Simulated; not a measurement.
**Single-point calculation of TiHg**

TiHg (P4/mmm, 2 atoms in the cell), computed with DFT PBEsol, spin-orbit coupling, plane waves, PAW.

The structure derives from an entry of the Crystallography Open Database. It belongs to a series of runs on one base structure; here: volume × 0.96, atoms carried along. Figures and captions count atoms from 1; the log counts them from 0 in places.

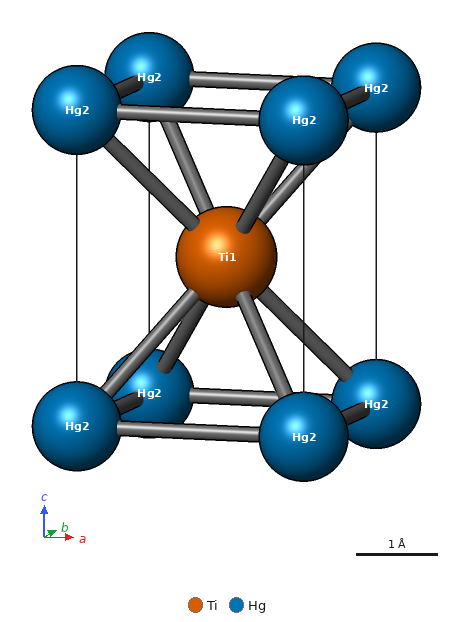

**Figure 1.** The structure (ball-and-stick view of the cell of the calculation, seen slightly off an axis; atoms are numbered from 1 in the order of the input). An atom can appear more than once, as a periodic image. Near neighbours in the periodic cell (some may lie outside the picture): Ti has 8 Hg at 2.89 Å and 4 Ti at 2.97 Å; Hg has 4 Hg at 2.97 Å and 8 Ti at 2.89 Å.

Key numbers

```json
{"quantity": "outcome", "value": "converged"}
{"quantity": "space group (tolerance 0.01 Å)", "value": "P4/mmm (123)"}
{"quantity": "electrons treated", "value": "32"}
{"quantity": "free energy", "value": "−16182.2095 eV"}
{"quantity": "Fermi energy", "value": "17.205 eV"}
{"quantity": "gap on the k-point mesh", "value": "none (metallic)"}
{"quantity": "net moment of the cell", "value": "0.00 μB"}
{"quantity": "integrated absolute moment", "value": "0.00 μB"}
{"quantity": "pressure", "value": "1.25 GPa"}
{"quantity": "largest force (length of the vector)", "value": "under 0.001 eV/Å"}
{"quantity": "hardware", "value": "4 threads of Arm Neoverse V1, 24 GiB of memory available, shared host"}
{"quantity": "wall time", "value": "35 s (CPU time 2.1 min)"}
{"quantity": "peak memory", "value": "1 GiB"}
```

The input
```yaml
crystal:
  lattice:
    - [2.9683317352, 0.0, 0.0]
    - [0.0, 2.9683317352, 0.0]
    - [0.0, 0.0, 3.9863836962]
  atoms:
    - { symbol: Ti, position: [0.5, 0.5, 0.5] }
    - { symbol: Hg, position: [0.0, 0.0, 0.0] }
basis:
  ecutwfc: 420
  ecutrho_ratio: 4
kpoints:
  mp_grid: { grid: [6, 6, 6] }
hamiltonian:
  xc: pbesol
scf:
  occupations: { method: gaussian, width: 0.05 }
output:
  forces: true
  stress: true
  eigenvalues: true
  populations: true
  topological_invariants: true
magnetization:
  noncollinear: true
  spin_orbit: true
```

Command:
```bash
dft run input.yaml --threads 4 --pin off --max-ram 9216MiB --backend cpu --events-out ev --progress --plain --runs-dir out
```

What the program printed
```
band count auto-derived: 48 (N_el = 32.0; filled up to band 32; 40 without output.topological_invariants, output.pair_interaction, output.eigenstates.de_dk, output.active_space.bands or, under a hybrid functional, output.transmission)
Engine: dft, aarch64-unknown-linux-gnu
Pseudopotentials: kind: paw_fr
Pseudopotential: Ti, paw_fr, valence charge 12, recommended cutoff 420 eV (normal), Ti.paw#standard-fr
Pseudopotential: Hg, paw_fr, valence charge 20, recommended cutoff 420 eV (normal), Hg.paw#standard-fr
Functional definition: PBEsol
  exchange = pbesol_x
  correlation = pbesol_c
non-collinear run that drives no moment, with spin-orbit: no starting moment large enough to seed its density (crystal.atoms[].spin), no starting occupations that ask for one, no magnetisation constraint and no magnetic field, so the semilocal B_xc is pinned to zero
Crystal: 2 atoms, lattice volume = 35.124 Å³
Basis set: ecut = 420 eV, 657 PW (Γ), exchange–correlation on 40×40×54 points (8 copies of the dense FFT grid, shifted against one another)
Bands: 48, of which v1, the nominal top of the filled ones, is band 32 counted from 1 (31 counted from 0)
Symmetry: 16 space group operations + 16 with time reversal
Magnetic group: BNS 123.340 (UNI 1000), of the structure as read, at distance tolerance 3.3e-5 Å
k-points: 40 of 216
Projection manifold: j_resolved (fully-relativistic pseudo-atomic orbitals)
Non-local potential: Ti, projectors of the file, l = 0: 3, l = 1: 4, l = 2: 6, l = 3: 2
Non-local potential: Hg, projectors of the file, l = 0: 3, l = 1: 4, l = 2: 4, l = 3: 2
PAW form: soft (Blöchl's): semilocal exchange-correlation on the pseudo side does not see the compensation charge
PAW frozen core: Ti, regenerated for the run's functional, and the local potential with it (the file was generated under x = pbe(κ = 0.804, μ = 0.2195149727645171), c = pbe(β = 0.06672455060314922))
PAW frozen core: Hg, regenerated for the run's functional, and the local potential with it (the file was generated under x = pbe(κ = 0.804, μ = 0.2195149727645171), c = pbe(β = 0.06672455060314922))
PAW one-centre angular grid: Ti, 590 points (default); XC on 96 Gauss nodes
PAW one-centre angular grid: Hg, 590 points (default); XC on 64 Gauss nodes
Initial density: superposition of atomic densities (chi_scale 0.1, normalization cell, long waves kept (reshape's long-wave potential 0.00 eV rms))
Initial wavefunctions: pseudopotential atomic-orbital guess
Functional: x = pbesol(κ = 0.804, μ = 0.12345679012345678), c = pbesol(β = 0.046)
SCF iter   1: F=—  HF=-16185.241594 eV  |F-HF|=—  |Δ(HF+E_count)|=         —  Δρ=1.54e-1  dr2=1.66e1  dr2_m=0.00e0 (ungated)  ethr=3.10e-3  |M|=0.00e0 ∫|m|=0.00e0 μB  |m|>n=0.0e0 m-floor=0.0e0 τ_xc=0.0e0  β_m=0.30  ⟨swp⟩=6.3  Hψ=4259  notcnv=0  defer=76
preconditioner: auto → none  [insulator: Δε(μ)=0.053 eV  Ē_g=9.367 eV  σ=0.050 eV  W_gap=0.51  n_scr=14 (ndim 8)  ℏωp=25.1 eV  f_vac=0.000  D(μ)=2.40/eV (n_scr^D=28)  ε∞_Penn≈8.2]
SCF iter   2: F=—  HF=-16183.252811 eV  |F-HF|=—  |Δ(HF+E_count)|=    1.99e0  Δρ=9.35e-2  dr2=4.55e0  dr2_m=0.00e0 (ungated)  ethr=3.10e-3  |M|=0.00e0 ∫|m|=0.00e0 μB  |m|>n=0.0e0 m-floor=0.0e0 τ_xc=0.0e0  β_m=0.25  ⟨swp⟩=3.0  Hψ=1995  notcnv=0  defer=352
preconditioner: auto → Kerker (q_TF=auto, 2.686 Å⁻¹)  [metal: Δε(μ)=0.042 eV  Ē_g=12.477 eV  σ=0.050 eV  W_gap=0.45  n_scr=14 (ndim 8)  ℏωp=25.1 eV  f_vac=0.000  D(μ)=1.42/eV (n_scr^D=14)]
spin=Noncollinear: Kerker preconditioning applied to the charge; magnetization (m_x, m_y, m_z) channels mix plain (no charge-response kernel on spin).
SCF iter   3: F=—  HF=-16182.333687 eV  |F-HF|=—  |Δ(HF+E_count)|=   9.19e-1  Δρ=3.40e-2  dr2=3.89e-1  dr2_m=0.00e0 (ungated)  ethr=3.10e-3  |M|=0.00e0 ∫|m|=0.00e0 μB  |m|>n=0.0e0 m-floor=0.0e0 τ_xc=0.0e0  β_m=0.59  ⟨swp⟩=3.0  Hψ=1681  notcnv=0  defer=334
SCF iter   4: F=—  HF=-16182.289985 eV  |F-HF|=—  |Δ(HF+E_count)|=   4.37e-2  Δρ=2.53e-2  dr2=4.11e-1  dr2_m=0.00e0 (ungated)  ethr=1.21e-3  |M|=0.00e0 ∫|m|=0.00e0 μB  |m|>n=0.0e0 m-floor=0.0e0 τ_xc=0.0e0  β_m=0.57  ⟨swp⟩=2.2  Hψ=1727  notcnv=0  defer=326
SCF iter   5: F=—  HF=-16182.212377 eV  |F-HF|=—  |Δ(HF+E_count)|=   7.76e-2  Δρ=5.46e-3  dr2=1.40e-2  dr2_m=0.00e0 (ungated)  ethr=1.21e-3  |M|=0.00e0 ∫|m|=0.00e0 μB  |m|>n=0.0e0 m-floor=0.0e0 τ_xc=0.0e0  β_m=0.75  ⟨swp⟩=2.0  Hψ=1090  notcnv=0  defer=326
SCF iter   6: F=—  HF=-16182.210719 eV  |F-HF|=—  |Δ(HF+E_count)|=   1.66e-3  Δρ=3.45e-3  dr2=6.52e-3  dr2_m=0.00e0 (ungated)  ethr=4.39e-5  |M|=0.00e0 ∫|m|=0.00e0 μB  |m|>n=0.0e0 m-floor=0.0e0 τ_xc=0.0e0  β_m=0.84  ⟨swp⟩=2.1  Hψ=1208  notcnv=0  defer=324
SCF iter   7: F=—  HF=-16182.209553 eV  |F-HF|=—  |Δ(HF+E_count)|=   1.17e-3  Δρ=4.65e-4  dr2=6.98e-5  dr2_m=0.00e0 (ungated)  ethr=2.04e-5  |M|=0.00e0 ∫|m|=0.00e0 μB  |m|>n=0.0e0 m-floor=0.0e0 τ_xc=0.0e0  β_m=0.92  ⟨swp⟩=2.1  Hψ=1108  notcnv=0  defer=324
SCF iter   8: F=—  HF=-16182.209548 eV  |F-HF|=—  |Δ(HF+E_count)|=   5.27e-6  Δρ=2.32e-4  dr2=3.02e-5  dr2_m=0.00e0 (ungated)  ethr=2.18e-7  |M|=0.00e0 ∫|m|=0.00e0 μB  |m|>n=0.0e0 m-floor=0.0e0 τ_xc=0.0e0  β_m=0.96  ⟨swp⟩=2.0  Hψ=1025  notcnv=0  defer=324
SCF iter   9: F=—  HF=-16182.209542 eV  |F-HF|=—  |Δ(HF+E_count)|=   5.58e-6  Δρ=4.26e-5  dr2=5.62e-7  dr2_m=0.00e0 (ungated)  ethr=9.44e-8  |M|=0.00e0 ∫|m|=0.00e0 μB  |m|>n=0.0e0 m-floor=0.0e0 τ_xc=0.0e0  β_m=0.98  ⟨swp⟩=2.3  Hψ=1021  notcnv=0  defer=324
SCF iter  10: F=—  HF=-16182.209542 eV  |F-HF|=—  |Δ(HF+E_count)|=   1.38e-7  Δρ=1.51e-5  dr2=1.16e-7  dr2_m=0.00e0 (ungated)  ethr=3.13e-10  |M|=0.00e0 ∫|m|=0.00e0 μB  |m|>n=0.0e0 m-floor=0.0e0 τ_xc=0.0e0  β_m=0.98  ⟨swp⟩=10.3  Hψ=4306  notcnv=0
SCF iter  11: F=-16182.209542 eV  HF=-16182.209542 eV  |F-HF|=1.10e-9  |Δ(HF+E_count)|=   2.15e-8  Δρ=2.25e-6  dr2=1.81e-9  dr2_m=0.00e0 (ungated)  ethr=3.13e-10  |M|=0.00e0 ∫|m|=0.00e0 μB  |m|>n=0.0e0 m-floor=0.0e0 τ_xc=0.0e0  ⟨swp⟩=3.2  Hψ=2309  notcnv=0
Converged-ψ floor refinement (derivative, response, wavefunction or occupation consumer): ⟨swp⟩=5.2  Hψ=7027  notcnv=0
SCF 1 converged in 11 iterations: F = -16182.209542 eV  dr2 = 1.81e-9
  greatest PAW one-centre occupation: 1.000 electrons in one spin orbital (limit 2), on the Hg atom at site 1 (counted from 0), in its partial waves of l = 0
```

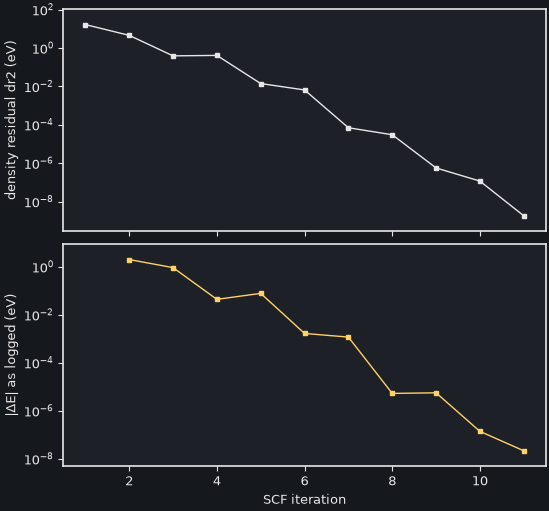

**Figure 2.** Convergence of the self-consistent field: density residual dr2 and size of the energy change against the SCF iteration. The residual falls almost steadily, with no more than small rises.

```
NSCF: frozen V_eff on 18 k-points
SCF converged after 11 iterations
Magnetization: |M| = 0.0000 μB,  M = (+0.0000, +0.0000, +0.0000) μB
Absolute magnetization: 0.0000 μB (∫|m|)
  site 0: m = (+0.0000, +0.0000, +0.0000) μB, |m| = 0.0000 μB  (R = 1.19 Å)
  site 1: m = (+0.0000, +0.0000, +0.0000) μB, |m| = 0.0000 μB  (R = 1.19 Å)
Free energy (F): -16182.209542 eV
Harris-Foulkes:  -16182.209542 eV  (|F-HF|=1.10e-9)
Internal energy: -16182.205522 eV  (E = F + TS)
E sigma→0 (E₀):  -16182.207532 eV
Entropy (-TS):   -0.004020 eV (-2.010 meV/atom)
Fermi energy:    17.204781 eV
--- Per-component energies (eV) ---
  E_band       = -472.265970
  E_kinetic    = 877.789971
  E_local      = -3037.927022  (includes V_loc(G=0)·N_el)
  E_nonlocal   = 67.369409
  E_hartree    = 1305.318278
  E_xc         = -318.445557
  E_vxc        = -386.993283  (∫ρ·V_xc dr)
  E_paw        = -10849.911959  (= ΣΔE_a)
  E_vpaw       = -603.142286  (= ΣTr[D̂ρ^β])
  E_aug_tail   = 0.000963  (compensation charges beyond the density's cutoff)
  E_ewald      = -4226.873944
  E_core_change = 0.474338  (= ΣΔE_core)
  E_smearing   = -0.004020  (= −TS)
  E_closure    = -0.000000  (closes the sum)
  Σ components = -16182.209542   (vs F -16182.209542, Δ=0.00e0)
--- Forces (eV/Å), atoms counted from 1 ---
  atom   1  Ti     0.00000000     0.00000000     0.00000000
  atom   2  Hg    -0.00000000    -0.00000000     0.00000000
  max |Σ_I F_I| component: 3.45e-30 eV/Å
--- Stress (GPa, compression-positive) ---
        2.051451       0.000000       0.000000
        0.000000       2.051451       0.000000
        0.000000       0.000000      -0.367095
  P = ⅓ Tr σ = 1.2453 GPa (12.453 kbar)
--- Band table (eV; the first three rows and the last of 40) ---
  k-point 0: bands = ["-98.0369", "-98.0369", "-60.1022", "-60.1022", "-41.7292", "-41.7292", "-41.6975", "-41.6975", "-39.5174", "-39.5174", "-16.2813", "-16.2813", "-15.6367", "-15.6367", "-15.4317", "-15.4317", "7.5851", "7.5851", "8.1771", "8.1771", "8.5790", "8.5790", "10.3293", "10.3293", "10.4698", "10.4698", "11.2634", "11.2634", "16.7843", "16.7843", "16.9975", "16.9975", "18.4007", "18.4007", "19.2996", "19.2996", "19.3607", "19.3607", "19.8854", "19.8854", "25.1908", "25.1908", "25.4554", "25.4554", "26.4974", "26.4974", "31.3145", "31.3145"]
  k-point 1: bands = ["-98.0369", "-98.0369", "-60.1022", "-60.1022", "-41.7300", "-41.7300", "-41.6975", "-41.6975", "-39.5164", "-39.5164", "-16.2849", "-16.2849", "-15.6393", "-15.6393", "-15.4319", "-15.4319", "7.7533", "7.7533", "8.1933", "8.1933", "8.7556", "8.7556", "10.3868", "10.3868", "10.4853", "10.4853", "11.2744", "11.2744", "15.9542", "15.9542", "16.6994", "16.6994", "18.1904", "18.1904", "19.0586", "19.0586", "19.1320", "19.1320", "19.8643", "19.8643", "25.9319", "25.9319", "26.9850", "26.9850", "27.1585", "27.1585", "31.5407", "31.5407"]
  k-point 2: bands = ["-98.0369", "-98.0369", "-60.1022", "-60.1022", "-41.7315", "-41.7315", "-41.6974", "-41.6974", "-39.5146", "-39.5146", "-16.2920", "-16.2920", "-15.6445", "-15.6445", "-15.4324", "-15.4324", "8.0271", "8.0271", "8.2261", "8.2261", "9.3165", "9.3165", "10.5172", "10.5172", "10.6343", "10.6343", "11.2969", "11.2969", "13.8643", "13.8643", "16.5320", "16.5320", "18.0414", "18.0414", "18.6299", "18.6299", "18.7308", "18.7308", "19.8231", "19.8231", "27.5136", "27.5136", "28.7951", "28.7951", "30.1536", "30.1536", "32.0032", "32.0032"]
  k-point 39: bands = ["-98.0338", "-98.0338", "-60.1151", "-60.1151", "-41.7684", "-41.7684", "-41.7448", "-41.7448", "-39.4521", "-39.4521", "-16.3794", "-16.3794", "-15.7492", "-15.7492", "-15.7024", "-15.7024", "8.3148", "8.3148", "8.5990", "8.5990", "9.8031", "9.8031", "10.9382", "10.9382", "11.7915", "11.7915", "14.7832", "14.7832", "15.3628", "15.3628", "15.6763", "15.6763", "18.8136", "18.8136", "18.9305", "18.9305", "20.6350", "20.6350", "22.6735", "22.6735", "23.6068", "23.6068", "23.7668", "23.7668", "23.8474", "23.8474", "24.9699", "24.9699"]
--- Löwdin populations: 2 sites ---
  site symbol       q [e]
     0     Ti     12.1545
     1     Hg     19.1414
  spilling = 0.022004 (of n_electrons = 32.000000)
--- Topological invariants of the lowest 32 bands, as many as the electrons (of this functional, at the state reached) ---
  Z2 = 1;(111)
  bands 32 and 33 are separated throughout the zone, as estimated from the states at the SCF's k-points
  smallest direct gap kept (no minimum is searched for): 0.0121 eV, known to 2.9e-4 eV, at k = (0.2188, 0.2552, 0.0052) in reciprocal vectors
  plane       ν
  k1 = 0      0
  k1 = 1/2    1
  k2 = 0      0
  k2 = 1/2    1
  k3 = 0      0
  k3 = 1/2    1
```

File populations.tsv
```
# site	symbol	l	j	q
# orbitals = lowdin
# n_electrons = 32.000000
# spilling = 0.022004
0	Ti	0_3S	0.5	1.965330
0	Ti	0_4S	0.5	1.008795
0	Ti	1_3P	0.5	1.998564
0	Ti	1_3P	1.5	3.996910
0	Ti	2_3D	1.5	1.252253
0	Ti	2_3D	2.5	1.932600
1	Hg	0_5S	0.5	1.982065
1	Hg	0_6S	0.5	1.339946
1	Hg	1_5P	0.5	1.998787
1	Hg	1_5P	1.5	3.996398
1	Hg	2_5D	1.5	3.952045
1	Hg	2_5D	2.5	5.872187
```

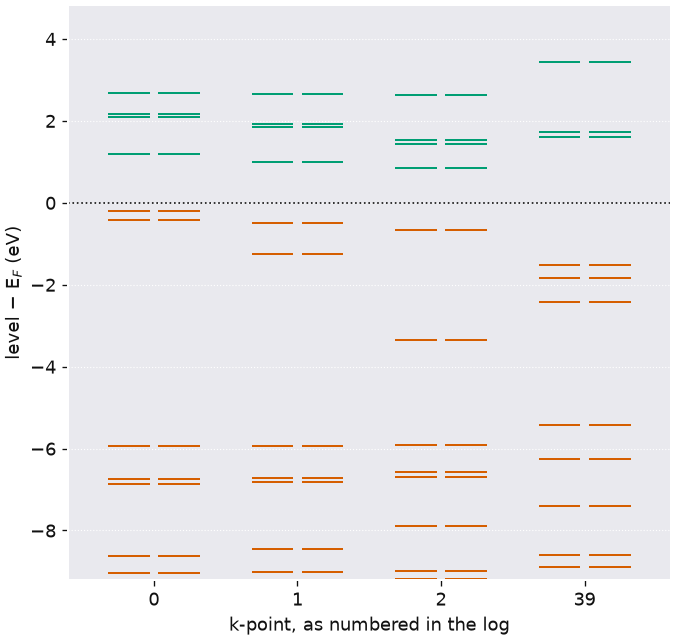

**Figure 3.** Kohn–Sham levels near the Fermi level (dotted) at the few k-points that the log prints; levels within 0.02 eV of each other stand side by side. The system is metallic on the full mesh.
